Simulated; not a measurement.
**Geometry relaxation of LiBe8Se8 (part 1 of 3)**

LiBe8Se8 (defect cell, 17 atoms in the cell), computed with DFT PBEsol, scalar-relativistic, plane waves, PAW, spin-polarised.

The structure derives from a Materials Project entry. It belongs to a series of runs on one base structure; here: Li interstitial, charge +0, atoms relaxed. Figures and captions count atoms from 1; the log counts them from 0 in places.

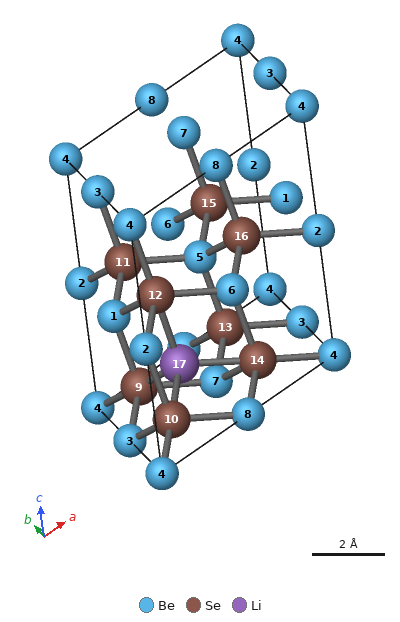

Fig. 1: The input geometry (ball-and-stick view of the cell of the calculation, seen slightly off an axis; atoms are numbered from 1 in the order of the input).

## Results in brief

| quantity | value |
| --- | --- |
| outcome | converged |
| electrons treated | 147 |
| free energy | −44330.3886 eV |
| Fermi energy | 10.785 eV |
| gap on the k-point mesh | none (metallic) |
| net moment of the cell | 0.25 μB |
| integrated absolute moment | 0.26 μB |
| final volume | 269.81 Å³ |
| largest force (length of the vector) at the end | 0.018 eV/Å |
| hardware | 4 threads of AMD EPYC (Zen 4), 16 GiB of memory available, shared host |
| wall time | 26 s (CPU time 100 s) |
| peak memory | 1.1 GiB |

## Notes

The k-point mesh is coarse for a cell of this size, so the results may not be converged.

## Input
```yaml
crystal:
  lattice:
    - [-5.1287175272, 5.1287175272, 0.0]
    - [0.0, 5.1287175272, -5.1287175272]
    - [-5.1287175272, 0.0, -5.1287175272]
  atoms:
    - { symbol: Be, position: [0.0, 0.5, 0.5] }
    - { symbol: Be, position: [0.0, 0.0, 0.5] }
    - { symbol: Be, position: [0.0, 0.5, 0.0] }
    - { symbol: Be, position: [0.0, 0.0, 0.0] }
    - { symbol: Be, position: [0.5, 0.5, 0.5] }
    - { symbol: Be, position: [0.5, 0.0, 0.5] }
    - { symbol: Be, position: [0.5, 0.5, 0.0] }
    - { symbol: Be, position: [0.5, 0.0, 0.0] }
    - { symbol: Se, position: [0.125, 0.625, 0.125] }
    - { symbol: Se, position: [0.125, 0.125, 0.125] }
    - { symbol: Se, position: [0.125, 0.625, 0.625] }
    - { symbol: Se, position: [0.125, 0.125, 0.625] }
    - { symbol: Se, position: [0.625, 0.625, 0.125] }
    - { symbol: Se, position: [0.625, 0.125, 0.125] }
    - { symbol: Se, position: [0.625, 0.625, 0.625] }
    - { symbol: Se, position: [0.625, 0.125, 0.625] }
    - { symbol: Li, position: [0.2499359161, 0.272931273, 0.2495785198], spin: 1.0 }
basis:
  ecutwfc: 420
  xc_grid: 2
kpoints:
  mp_grid: { grid: [2, 2, 2], shift: [0.0, 0.0, 0.0] }
hamiltonian:
  xc: pbesol
scf:
  occupations: { method: gaussian, width: 0.02 }
output:
  forces: true
  stress: false
  eigenvalues: true
  populations: true
  write_density: true
  write_potential: true
  elf: true
  volumetric_format: npy
magnetization:
  spin_polarized: true
relax:
  adjacent_minimum: "off"
  f_tol: 0.02
  max_steps: 60
```

Command:
```bash
dft run input.yaml --threads 4 --pin off --max-ram 8192MiB --backend cpu --events-out ev --progress --plain --runs-dir out
```

## What the program printed
```
Engine: dft, x86_64-unknown-linux-gnu
Pseudopotentials: kind: paw
Pseudopotential: Be, paw, valence charge 2, recommended cutoff 420 eV (normal), Be.paw
Pseudopotential: Se, paw, valence charge 16, recommended cutoff 420 eV (normal), Se.paw
Pseudopotential: Li, paw, valence charge 3, recommended cutoff 420 eV (normal), Li.paw
Functional definition: PBEsol
  exchange = pbesol_x
  correlation = pbesol_c
Crystal: 17 atoms, lattice volume = 269.809 Å³
Basis set: ecut = 420 eV, 5209 PW (Γ), exchange–correlation on 100×100×100 points (8 copies of the dense FFT grid, shifted against one another)
Bands: 91, of which v1, the nominal top of the filled ones, is band 74 counted from 1 (73 counted from 0)
Symmetry: 1 space group operations
Space group: P1 (ITA 1), of the structure as read, at distance tolerance 6.5e-5 Å
Magnetic group: BNS 1.1 (UNI 1), of the structure as read, at distance tolerance 6.5e-5 Å
k-points: 8
Non-local potential: Be, projectors of the file, l = 0: 2, l = 1: 2, l = 2: 1
Non-local potential: Se, projectors of the file, l = 0: 2, l = 1: 2, l = 2: 3, l = 3: 1
Non-local potential: Li, projectors of the file, l = 0: 3, l = 1: 2, l = 2: 1
PAW form: soft (Blöchl's): semilocal exchange-correlation on the pseudo side does not see the compensation charge
PAW frozen core: Be, regenerated for the run's functional, and the local potential with it (the file was generated under x = pbe(κ = 0.804, μ = 0.2195149727645171), c = pbe(β = 0.06672455060314922))
PAW frozen core: Se, regenerated for the run's functional, and the local potential with it (the file was generated under x = pbe(κ = 0.804, μ = 0.2195149727645171), c = pbe(β = 0.06672455060314922))
PAW one-centre angular grid: Be, 110 points (default); XC on 64 Gauss nodes
PAW one-centre angular grid: Se, 590 points (default); XC on 64 Gauss nodes
PAW one-centre angular grid: Li, 110 points (default); XC on 64 Gauss nodes
Initial density: superposition of atomic densities (chi_scale 0.1, normalization cell, long waves kept (reshape's long-wave potential 0.03 eV rms))
Starting moments: Σ|m| = 1 μB on 1 of 17 sites
Initial wavefunctions: pseudopotential atomic-orbital guess
Functional: x = pbesol(κ = 0.804, μ = 0.12345679012345678), c = pbesol(β = 0.046)
SCF iter   1: F=—  HF=-44331.277544 eV  |F-HF|=—  |Δ(HF+E_count)|=         —  Δρ=3.61e-2 (↑3.07e-2 ↓3.61e-2)  dr2=7.07e0  dr2_m=1.85e0  M=0.250 μB ∫|m|=0.269 μB  β_m=0.30  ethr=3.10e-3  ⟨swp⟩=10.1  Hψ=6548  notcnv=0  defer=22
preconditioner: auto → Resta (q_TF=auto, 2.466 Å⁻¹)  ε∞=3.9  [insulator: Δε(μ)=0.022 eV  Ē_g=10.772 eV  σ=0.020 eV  W_gap=0.56  n_scr=64 (ndim 8)  ℏωp=18.2 eV  f_vac=0.000  D(μ)=7.03/eV (n_scr^D=58)  ε∞_Penn≈3.9]
spin=Collinear: Resta preconditioning applied to the charge; magnetization (m = ρ↑ − ρ↓) channel mixes plain (no charge-response kernel on spin).
SCF iter   2: F=—  HF=-44330.594283 eV  |F-HF|=—  |Δ(HF+E_count)|=   6.83e-1  Δρ=2.57e-2 (↑2.18e-2 ↓2.57e-2)  dr2=3.22e0  dr2_m=9.24e-1  M=0.250 μB ∫|m|=0.267 μB  β_m=0.30  ethr=3.10e-3  ⟨swp⟩=2.1  Hψ=1799  notcnv=0  defer=155
SCF iter   3: F=—  HF=-44329.946819 eV  |F-HF|=—  |Δ(HF+E_count)|=   6.47e-1  Δρ=1.47e-2 (↑1.38e-2 ↓1.47e-2)  dr2=2.88e-1  dr2_m=4.63e-1  M=0.250 μB ∫|m|=0.262 μB  β_m=0.30  ethr=2.19e-3  ⟨swp⟩=3.0  Hψ=1924  notcnv=0  defer=155
SCF iter   4: F=—  HF=-44329.986752 eV  |F-HF|=—  |Δ(HF+E_count)|=   3.99e-2  Δρ=9.80e-3 (↑9.69e-3 ↓9.80e-3)  dr2=1.53e-2  dr2_m=2.33e-1  M=0.250 μB ∫|m|=0.263 μB  β_m=0.30  ethr=1.96e-4  ⟨swp⟩=3.1  Hψ=2338  notcnv=0  defer=140
SCF iter   5: F=—  HF=-44330.040062 eV  |F-HF|=—  |Δ(HF+E_count)|=   5.33e-2  Δρ=6.93e-3 (↑6.93e-3 ↓6.88e-3)  dr2=6.24e-3  dr2_m=1.16e-1  M=0.250 μB ∫|m|=0.263 μB  β_m=0.30  ethr=1.04e-5  ⟨swp⟩=2.2  Hψ=2044  notcnv=0  defer=136
SCF iter   6: F=—  HF=-44330.069217 eV  |F-HF|=—  |Δ(HF+E_count)|=   2.92e-2  Δρ=4.86e-3 (↑4.86e-3 ↓4.84e-3)  dr2=3.94e-4  dr2_m=5.82e-2  M=0.250 μB ∫|m|=0.264 μB  β_m=0.30  ethr=4.24e-6  ⟨swp⟩=2.0  Hψ=2036  notcnv=0  defer=136
SCF iter   7: F=—  HF=-44330.082907 eV  |F-HF|=—  |Δ(HF+E_count)|=   1.37e-2  Δρ=3.44e-3 (↑3.44e-3 ↓3.43e-3)  dr2=9.15e-5  dr2_m=2.92e-2  M=0.250 μB ∫|m|=0.265 μB  β_m=0.30  ethr=2.68e-7  ⟨swp⟩=2.0  Hψ=2510  notcnv=0  defer=136
Mixer restart at iter 7: flushing history
spin-set hold released at iteration 7 (site moments contracting): the magnetisation degrees of freedom join the quasi-Newton model from the next iteration; the mixer history was flushed
SCF iter   8: F=—  HF=-44330.089858 eV  |F-HF|=—  |Δ(HF+E_count)|=   6.95e-3  Δρ=2.44e-3 (↑2.44e-3 ↓2.43e-3)  dr2=6.38e-5  dr2_m=1.46e-2  M=0.250 μB ∫|m|=0.265 μB  β_m=0.65  ethr=6.23e-8  ⟨swp⟩=2.8  Hψ=1862  notcnv=0  defer=136
SCF iter   9: F=—  HF=-44330.097161 eV  |F-HF|=—  |Δ(HF+E_count)|=   7.30e-3  Δρ=6.18e-5 (↑6.18e-5 ↓3.16e-5)  dr2=2.09e-5  dr2_m=3.99e-6  M=0.250 μB ∫|m|=0.268 μB  β_m=0.82  ethr=4.34e-8  ⟨swp⟩=3.0  Hψ=2923  notcnv=0  defer=136
SCF iter  10: F=—  HF=-44330.097149 eV  |F-HF|=—  |Δ(HF+E_count)|=   1.21e-5  Δρ=2.85e-5 (↑2.85e-5 ↓1.09e-5)  dr2=6.17e-6  dr2_m=5.70e-7  M=0.250 μB ∫|m|=0.269 μB  β_m=0.91  ethr=6.80e-9  ⟨swp⟩=16.4  Hψ=12636  notcnv=0
SCF iter  11: F=-44330.097151 eV  HF=-44330.097151 eV  |F-HF|=9.65e-9  |Δ(HF+E_count)|=   1.96e-6  Δρ=3.40e-6 (↑3.40e-6 ↓2.95e-6)  dr2=1.96e-7  dr2_m=2.84e-9  M=0.250 μB ∫|m|=0.269 μB  ethr=4.20e-9  ⟨swp⟩=9.6  Hψ=10913  notcnv=0
SCF 1 converged in 11 iterations: F = -44330.097151 eV  dr2 = 1.96e-7
  greatest PAW one-centre occupation: 1.000 electrons in one spin orbital (limit 2), on the Li atom at site 16 (counted from 0), in its partial waves of l = 0
relax step   1: F+E_penalty+E_count = -44330.09715089 eV  Δ(F+E_penalty+E_count) = +0.000e0 eV  max|allowed force component| = 1.351e0 eV/Å  Δτ_max = 0.0000 Å  (11 SCF iters, dr2 threshold 1.00e-5 eV, accepted)
Initial density: handed on by an earlier stage of this run
Starting moments: Σ|m| = 1 μB on 1 of 17 sites; this step starts from the density that it was given
Initial wavefunctions: those handed on with the density
iter 1 solved again at ethr=5.42e-5 eV; its pass at ethr=3.10e-3 eV (dr2=7.97e-2 eV) is discarded
SCF iter   1: F=—  HF=-44330.323484 eV  |F-HF|=—  |Δ(HF+E_count)|=         —  Δρ=3.26e-3 (↑2.91e-3 ↓3.26e-3)  dr2=7.57e-2  dr2_m=1.35e-2  M=0.250 μB ∫|m|=0.272 μB  β_m=0.30  ethr=5.42e-5  ⟨swp⟩=1.1  Hψ=4547  notcnv=0  defer=136
preconditioner: auto → Resta (q_TF=auto, 2.466 Å⁻¹)  ε∞=3.9  [insulator: Δε(μ)=0.023 eV  Ē_g=10.755 eV  σ=0.020 eV  W_gap=0.58  n_scr=64 (ndim 8)  ℏωp=18.2 eV  f_vac=0.000  D(μ)=10.08/eV (n_scr^D=64)  ε∞_Penn≈3.9]
spin=Collinear: Resta preconditioning applied to the charge; magnetization (m = ρ↑ − ρ↓) channel mixes plain (no charge-response kernel on spin).
SCF iter   2: F=—  HF=-44330.327269 eV  |F-HF|=—  |Δ(HF+E_count)|=   3.79e-3  Δρ=2.32e-3 (↑2.06e-3 ↓2.32e-3)  dr2=2.64e-2  dr2_m=7.36e-3  M=0.250 μB ∫|m|=0.271 μB  β_m=0.56  ethr=5.15e-5  ⟨swp⟩=2.0  Hψ=1992  notcnv=0  defer=136
SCF iter   3: F=—  HF=-44330.336642 eV  |F-HF|=—  |Δ(HF+E_count)|=   9.37e-3  Δρ=4.54e-4 (↑4.25e-4 ↓4.54e-4)  dr2=4.41e-4  dr2_m=3.42e-4  M=0.250 μB ∫|m|=0.270 μB  β_m=0.78  ethr=1.80e-5  ⟨swp⟩=3.0  Hψ=2029  notcnv=0  defer=136
SCF iter   4: F=—  HF=-44330.337151 eV  |F-HF|=—  |Δ(HF+E_count)|=   5.09e-4  Δρ=4.95e-5 (↑4.95e-5 ↓3.06e-5)  dr2=2.08e-5  dr2_m=1.01e-6  M=0.250 μB ∫|m|=0.270 μB  β_m=0.80  ethr=3.00e-7  ⟨swp⟩=2.0  Hψ=1856  notcnv=0  defer=136
iter 5 did not close the SCF: its close was put off for a magnetic moment that had not settled (scf_convergence_deferred on its scf_iter line)
SCF iter   5: F=-44330.337150 eV  HF=-44330.337151 eV  |F-HF|=1.94e-6  |Δ(HF+E_count)|=   8.02e-7  Δρ=2.04e-5 (↑2.04e-5 ↓1.46e-5)  dr2=3.53e-6  dr2_m=2.12e-7  M=0.250 μB ∫|m|=0.270 μB  β_m=0.79  ethr=1.42e-8  ⟨swp⟩=15.1  Hψ=12929  notcnv=0
SCF iter   6: F=-44330.337151 eV  HF=-44330.337151 eV  |F-HF|=8.13e-8  |Δ(HF+E_count)|=   2.21e-7  Δρ=6.47e-6 (↑6.47e-6 ↓5.33e-6)  dr2=3.88e-7  dr2_m=2.97e-8  M=0.250 μB ∫|m|=0.270 μB  ethr=2.40e-9  ⟨swp⟩=6.7  Hψ=9530  notcnv=0
SCF 2 converged in 6 iterations: F = -44330.337151 eV  dr2 = 3.88e-7
relax step   2: F+E_penalty+E_count = -44330.33715114 eV  Δ(F+E_penalty+E_count) = -2.400e-1 eV  max|allowed force component| = 4.024e-1 eV/Å  Δτ_max = 0.0642 Å  (6 SCF iters, dr2 threshold 1.00e-4 eV, accepted)
SCF iter   1: F=—  HF=-44330.274805 eV  |F-HF|=—  |Δ(HF+E_count)|=         —  Δρ=4.65e-3 (↑3.92e-3 ↓4.65e-3)  dr2=3.04e-2  dr2_m=4.26e-2  M=0.250 μB ∫|m|=0.277 μB  β_m=0.30  ethr=2.08e-4  ⟨swp⟩=3.6  Hψ=2831  notcnv=0  defer=132
preconditioner: auto → Kerker (q_TF=auto, 2.466 Å⁻¹)  [metal: Δε(μ)=0.011 eV  Ē_g=10.761 eV  σ=0.020 eV  W_gap=0.29  n_scr=64 (ndim 8)  ℏωp=18.2 eV  f_vac=0.000  D(μ)=15.35/eV (n_scr^D=168)]
spin=Collinear: Kerker preconditioning applied to the charge; magnetization (m = ρ↑ − ρ↓) channel mixes plain (no charge-response kernel on spin).
SCF iter   2: F=—  HF=-44330.329896 eV  |F-HF|=—  |Δ(HF+E_count)|=   5.51e-2  Δρ=3.46e-3 (↑2.93e-3 ↓3.46e-3)  dr2=1.93e-2  dr2_m=2.36e-2  M=0.250 μB ∫|m|=0.273 μB  β_m=0.65  ethr=2.07e-5  ⟨swp⟩=2.0  Hψ=2328  notcnv=0  defer=136
SCF iter   3: F=—  HF=-44330.377264 eV  |F-HF|=—  |Δ(HF+E_count)|=   4.74e-2  Δρ=2.20e-4 (↑2.10e-4 ↓2.20e-4)  dr2=7.92e-4  dr2_m=6.30e-5  M=0.250 μB ∫|m|=0.266 μB  β_m=0.80  ethr=1.31e-5  ⟨swp⟩=2.1  Hψ=2002  notcnv=0  defer=136
SCF iter   4: F=—  HF=-44330.377361 eV  |F-HF|=—  |Δ(HF+E_count)|=   9.68e-5  Δρ=8.49e-5 (↑8.49e-5 ↓7.81e-5)  dr2=2.00e-4  dr2_m=4.47e-6  M=0.250 μB ∫|m|=0.266 μB  β_m=0.90  ethr=5.38e-7  ⟨swp⟩=2.0  Hψ=1840  notcnv=0  defer=136
SCF iter   5: F=—  HF=-44330.377353 eV  |F-HF|=—  |Δ(HF+E_count)|=   7.60e-6  Δρ=5.77e-5 (↑5.77e-5 ↓2.90e-5)  dr2=4.61e-5  dr2_m=1.59e-6  M=0.250 μB ∫|m|=0.267 μB  β_m=0.87  ethr=1.36e-7  ⟨swp⟩=2.0  Hψ=2260  notcnv=0  defer=136
SCF iter   6: F=—  HF=-44330.377347 eV  |F-HF|=—  |Δ(HF+E_count)|=   6.38e-6  Δρ=3.42e-5 (↑3.42e-5 ↓1.87e-5)  dr2=2.26e-5  dr2_m=3.80e-7  M=0.250 μB ∫|m|=0.267 μB  β_m=0.93  ethr=3.13e-8  ⟨swp⟩=2.0  Hψ=2258  notcnv=0  defer=136
SCF iter   7: F=-44330.377340 eV  HF=-44330.377342 eV  |F-HF|=2.66e-6  |Δ(HF+E_count)|=   4.71e-6  Δρ=9.33e-6 (↑7.87e-6 ↓9.33e-6)  dr2=3.70e-6  dr2_m=9.01e-9  M=0.250 μB ∫|m|=0.267 μB  ethr=6.88e-9  ⟨swp⟩=12.7  Hψ=10718  notcnv=0
SCF 3 converged in 7 iterations: F = -44330.377340 eV  dr2 = 3.70e-6
relax step   3: F+E_penalty+E_count = -44330.37733950 eV  Δ(F+E_penalty+E_count) = -4.019e-2 eV  max|allowed force component| = 1.193e-1 eV/Å  Δτ_max = 0.0557 Å  (7 SCF iters, dr2 threshold 1.01e-5 eV, accepted)
SCF iter   1: F=—  HF=-44330.185408 eV  |F-HF|=—  |Δ(HF+E_count)|=         —  Δρ=5.90e-3 (↑5.00e-3 ↓5.90e-3)  dr2=2.62e-2  dr2_m=7.05e-2  M=0.248 μB ∫|m|=0.279 μB  β_m=0.30  ethr=2.35e-4  ⟨swp⟩=3.9  Hψ=2944  notcnv=0  defer=135
preconditioner: auto → Resta (q_TF=auto, 2.466 Å⁻¹)  ε∞=3.9  [insulator: Δε(μ)=0.044 eV  Ē_g=10.748 eV  σ=0.020 eV  W_gap=0.64  n_scr=64 (ndim 8)  ℏωp=18.2 eV  f_vac=0.000  D(μ)=9.99/eV (n_scr^D=64)  ε∞_Penn≈3.9]
spin=Collinear: Resta preconditioning applied to the charge; magnetization (m = ρ↑ − ρ↓) channel mixes plain (no charge-response kernel on spin).
SCF iter   2: F=—  HF=-44330.295645 eV  |F-HF|=—  |Δ(HF+E_count)|=   1.10e-1  Δρ=4.40e-3 (↑3.77e-3 ↓4.40e-3)  dr2=1.37e-2  dr2_m=3.97e-2  M=0.249 μB ∫|m|=0.273 μB  β_m=0.65  ethr=1.78e-5  ⟨swp⟩=2.0  Hψ=2345  notcnv=0  defer=136
SCF iter   3: F=—  HF=-44330.386913 eV  |F-HF|=—  |Δ(HF+E_count)|=   9.13e-2  Δρ=1.53e-4 (↑1.36e-4 ↓1.53e-4)  dr2=1.53e-4  dr2_m=2.34e-5  M=0.250 μB ∫|m|=0.263 μB  β_m=0.70  ethr=9.33e-6  ⟨swp⟩=3.0  Hψ=2238  notcnv=0  defer=136
SCF iter   4: F=—  HF=-44330.386877 eV  |F-HF|=—  |Δ(HF+E_count)|=   3.66e-5  Δρ=5.42e-5 (↑5.42e-5 ↓4.55e-5)  dr2=3.62e-5  dr2_m=7.23e-7  M=0.250 μB ∫|m|=0.264 μB  β_m=0.78  ethr=1.04e-7  ⟨swp⟩=2.0  Hψ=2497  notcnv=0  defer=136
SCF iter   5: F=—  HF=-44330.386880 eV  |F-HF|=—  |Δ(HF+E_count)|=   3.03e-6  Δρ=1.67e-5 (↑1.67e-5 ↓1.51e-5)  dr2=5.06e-6  dr2_m=3.19e-8  M=0.250 μB ∫|m|=0.264 μB  β_m=0.77  ethr=2.46e-8  ⟨swp⟩=2.0  Hψ=2488  notcnv=0  defer=136
iter 6 did not close the SCF: its close was put off for a magnetic moment that had not settled (scf_convergence_deferred on its scf_iter line)
SCF iter   6: F=-44330.386879 eV  HF=-44330.386879 eV  |F-HF|=1.29e-7  |Δ(HF+E_count)|=   6.85e-7  Δρ=6.46e-6 (↑6.46e-6 ↓6.44e-6)  dr2=3.08e-7  dr2_m=5.22e-8  M=0.250 μB ∫|m|=0.264 μB  β_m=0.88  ethr=8.50e-10  ⟨swp⟩=13.8  Hψ=12112  notcnv=0
SCF iter   7: F=-44330.386879 eV  HF=-44330.386879 eV  |F-HF|=4.73e-9  |Δ(HF+E_count)|=   1.80e-7  Δρ=1.10e-6 (↑1.10e-6 ↓9.78e-7)  dr2=1.41e-8  dr2_m=4.36e-10  M=0.250 μB ∫|m|=0.264 μB  ethr=2.09e-10  ⟨swp⟩=5.0  Hψ=8435  notcnv=0
SCF 4 converged in 7 iterations: F = -44330.386879 eV  dr2 = 1.41e-8
relax step   4: F+E_penalty+E_count = -44330.38687913 eV  Δ(F+E_penalty+E_count) = -9.540e-3 eV  max|allowed force component| = 6.233e-2 eV/Å  Δτ_max = 0.0722 Å  (7 SCF iters, dr2 threshold 1.25e-6 eV, accepted)
```
